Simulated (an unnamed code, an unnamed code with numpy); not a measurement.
# Ac2O3: band edges against volume, part 4 of 4

Aim: follow the gap, extrema and masses of Ac2O3 with volume.

unnamed code; DFT PBEsol, scalar-relativistic, plane waves, PAW.

So far, gap (eV): step 3 (curvature at the band edges) 3.42; step 6 (V/V0 1.05) 3.2; step 9 (V/V0 1.025) 3.31; step 12 (V/V0 0.975) 3.54.

The database entry behind the starting cell is an old determination (1949), so it need not match the best structure at ambient conditions.

### 14. Bands over the whole zone, V/V0 0.95

File input.yaml:

```yaml
crystal:
  lattice:
    - [4.0442091052, 0.0, 0.0]
    - [-2.0221045526, 3.5023878234, 0.0]
    - [0.0, 0.0, 6.0914028056]
  atoms:
    - { symbol: Ac, position: [0.3333333333, 0.6666666667, 0.2413531285] }
    - { symbol: Ac, position: [0.6666666667, 0.3333333333, 0.7586468715] }
    - { symbol: O, position: [0.0, 0.0, 0.0] }
    - { symbol: O, position: [0.3333333333, 0.6666666667, 0.6467060893] }
    - { symbol: O, position: [0.6666666667, 0.3333333333, 0.3532939107] }
kpoints:
  mp_grid: { grid: [6, 6, 4] }
  band_path:
    path:
      - [[0.0, 0.0, 0.0], [0.5, 0.0, 0.0], [0.33333333, 0.33333333, 0.0], [0.0, 0.0, 0.0], [0.0, 0.0, 0.5], [0.5, 0.0, 0.5], [0.33333333, 0.33333333, 0.5], [0.0, 0.0, 0.5]]
      - [[0.5, 0.0, 0.5], [0.5, 0.0, 0.0]]
      - [[0.33333333, 0.33333333, 0.5], [0.33333333, 0.33333333, 0.0]]
    npoints: 8
hamiltonian:
  xc: pbesol
scf:
  occupations: { method: gaussian, width: 0.01 }
  n_extra_bands: 11
output:
  eigenvalues: true
  boltztrap: { nscf_kmesh: [12, 12, 6] }
checkpoint:
  read: start.run
  write: ck
  compress: false
  write_wavefunctions: false
  write_every: 100000
```

Started as:

```sh
$ dft run input.yaml --threads 4 --pin off --max-ram 9216MiB --backend cpu --events-out ev --progress --plain --runs-dir out
```

Numbers of over 12 decimals in the logs are rounded to 6 here.

The log of the run:

```text
[...]
Crystal: 5 atoms, lattice volume = 86.281 Å³
Basis set: ecut = 590 eV, 2773 PW (Γ)
Bands: 41, of which v1, the nominal top of the filled ones, is band 30 counted from 1 (29 counted from 0)
Symmetry: 12 space group operations
[...]
k-points: 24 of 144
[...]
--- Band table (eV; the first three rows and the last of 24) ---
  k-point 0: bands = [... 26 lower, 10.7617, 12.0723, 12.0723, 12.3023, 16.3418, 17.5259, 17.5259, 18.3004, ... 7 higher]
  k-point 1: bands = [... 26 lower, 11.1384, 11.8952, 12.1603, 12.1603, 16.9373, 17.7019, 17.7019, 18.5157, ... 7 higher]
  k-point 2: bands = [... 26 lower, 11.2093, 11.5279, 12.2568, 12.2568, 17.7320, 17.9077, 17.9077, 18.5676, ... 7 higher]
  k-point 23: bands = [... 26 lower, 12.3005, 12.3762, 12.3762, 12.4274, 17.0690, 18.0277, 18.7044, 18.7044, ... 7 higher]
[key lines of the parts left out:]
SCF converged after 2 iterations
Free energy (F): -33408.441028 eV
Fermi energy:    14.497838 eV
```

Elapsed: 12 s, on 4 threads of Arm Neoverse V1, shared host; peak memory 0.66 GiB.

### 15. Effective masses, V/V0 0.95

input.yaml, the sections that differ from step 14:

```yaml
kpoints:
  mp_grid: { grid: [6, 6, 4] }
output:
  eigenvalues: true
  eigenstates:
    kpoints:
      - [0.0, 0.0, 0.0]
      - [0.005149247, -0.002574623, 0.0]
      - [0.0, 0.004459379, 0.0]
      - [0.0, 0.0, 0.007755815]
      - [0.003641067, 0.001332723, 0.0]
      - [0.003641067, -0.004973791, 0.0]
      - [0.003641067, -0.001820534, 0.005484189]
      - [0.003641067, -0.001820534, -0.005484189]
      [... 257 more points cut here ...]
# crystal, hamiltonian, scf, checkpoint: as in step 14
```

The log of the run:

```text
[...]
Crystal: 5 atoms, lattice volume = 86.281 Å³
Basis set: ecut = 590 eV, 2773 PW (Γ)
Bands: 41, of which v1, the nominal top of the filled ones, is band 30 counted from 1 (29 counted from 0)
Symmetry: 12 space group operations
[...]
k-points: 24 of 144
[...]
--- Band table (eV; the first three rows and the last of 24) ---
  k-point 0: bands = [... 26 lower, 10.7617, 12.0723, 12.0723, 12.3023, 16.3418, 17.5259, 17.5259, 18.3004, ... 7 higher]
  k-point 1: bands = [... 26 lower, 11.1384, 11.8952, 12.1603, 12.1603, 16.9373, 17.7019, 17.7019, 18.5157, ... 7 higher]
  k-point 2: bands = [... 26 lower, 11.2093, 11.5279, 12.2568, 12.2568, 17.7320, 17.9077, 17.9077, 18.5676, ... 7 higher]
  k-point 23: bands = [... 26 lower, 12.3005, 12.3762, 12.3762, 12.4274, 17.0690, 18.0277, 18.7044, 18.7044, ... 7 higher]
[key lines of the parts left out:]
SCF converged after 2 iterations
Free energy (F): -33408.441028 eV
Fermi energy:    14.497838 eV
```

Run time: 21 s. Hardware: 4 threads; peak memory 1 GiB.

Principal masses from central differences at 0.008 and 0.03 1/Å; none where several bands meet, where no mass tensor could be fitted or where the gap at the point is too small for a parabola. Band extrema:

```
      band             point      k1      k2    k3  valleys in the zone  degeneracy  E - E_VBM (eV)  direct gap there (eV)  m1 (m_e)  m2 (m_e)  m3 (m_e)  DOS mass of one valley (m_e)  conductivity mass (m_e)  non-parabolicity (1/eV)
conduction                 Γ       0       0     0                    1           1           3.665                   4.04     0.296     0.296     0.343                         0.311                     0.31                        -
conduction                 M       0    -0.5     0                    3           1            3.78                  4.092     0.462      1.65      2.25                           1.2                    0.933                        -
conduction                 K  0.3333  0.3333     0                    2           1           3.785                  3.808      1.06      1.37      1.37                          1.26                     1.25                        -
   valence  (0.26,0.26,-0.5)  0.2592  0.2592  -0.5                    6           1               0                  4.604     0.735      1.32      3.87                          1.56                     1.26                        -
   valence                 K  0.3333  0.3333     0                    2           1         -0.0228                  3.808      0.86      0.86      4.16                          1.45                     1.17                        -
```

At V/V0 = 0.95 the gap is 3.67 eV, from k = (0.26, 0.26, -0.5) to Γ, against 3.54 eV (k = (0.26, 0.26, -0.5) to Γ) at 0.975.

### 16. The series

This step: DFT PBEsol, scalar-relativistic, plane waves, PAW (unnamed code with numpy post-processing).

Series, by row:

```
 V/V0  pressure (GPa)  gap (eV)      VBM  CBM  electron conductivity mass (m_e)  hole conductivity mass (m_e)
 1.05            -6.2       3.2  general    Γ                             0.298                          1.51
1.025            -4.2     3.311  general    Γ                               0.3                          1.42
    1           -1.98     3.425  general    Γ                             0.303                          1.36
0.975            0.58     3.542  general    Γ                             0.306                          1.31
 0.95            3.41     3.665  general    Γ                              0.31                          1.26
```

Gap against pressure:

```
pressure (GPa)  gap (eV)
         -6.20       3.2
         -4.20      3.31
         -1.98      3.42
          0.58      3.54
          3.41      3.67
```

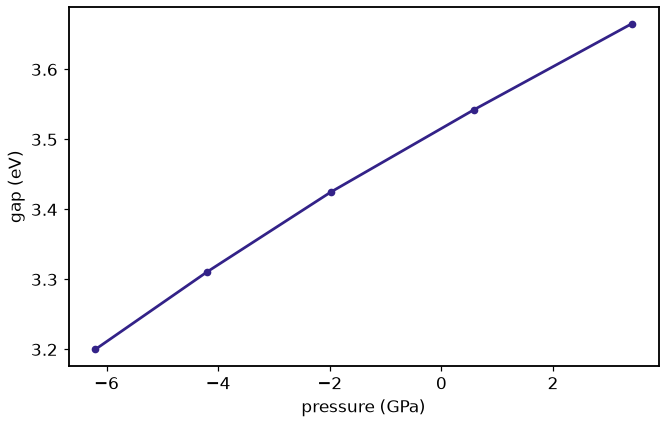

Gap, plotted against pressure.

### 17. Results

| Quantity | Value |
| --- | --- |
| V/V0, first and last | 1.05 and 0.95 |
| pressure (GPa), first and last | -6.2 and 3.41 |
| gap (eV), first and last | 3.2 and 3.665 |
| electron conductivity mass (m_e), first and last | 0.298 and 0.31 |
| hole conductivity mass (m_e), first and last | 1.51 and 1.26 |

In words: A parabola through the 4 points from -4.2 to 3.4 GPa with the conduction minimum at Γ gives a gap of 3.52 eV and a slope of 46 meV/GPa at zero pressure. The gap opens with pressure over the whole range. A real crystal may change phase within this range. Semilocal functionals usually give gaps that are too small, and light masses that are too light along with them. Spin–orbit coupling is left out, which can shift and split bands of the heavier elements.

[Launcher and loader lines and one remark on files are left out of these logs.]

[Logs are printed without paths, hosts, clocks, repeated set-up lines and the standing remarks that a program may print on its own settings, such as how far it seeks lower states.]

[Hosts, paths, dates, database ids (printed as entryN), source tags and the programs' standing remarks are cut or masked in the printed files.]
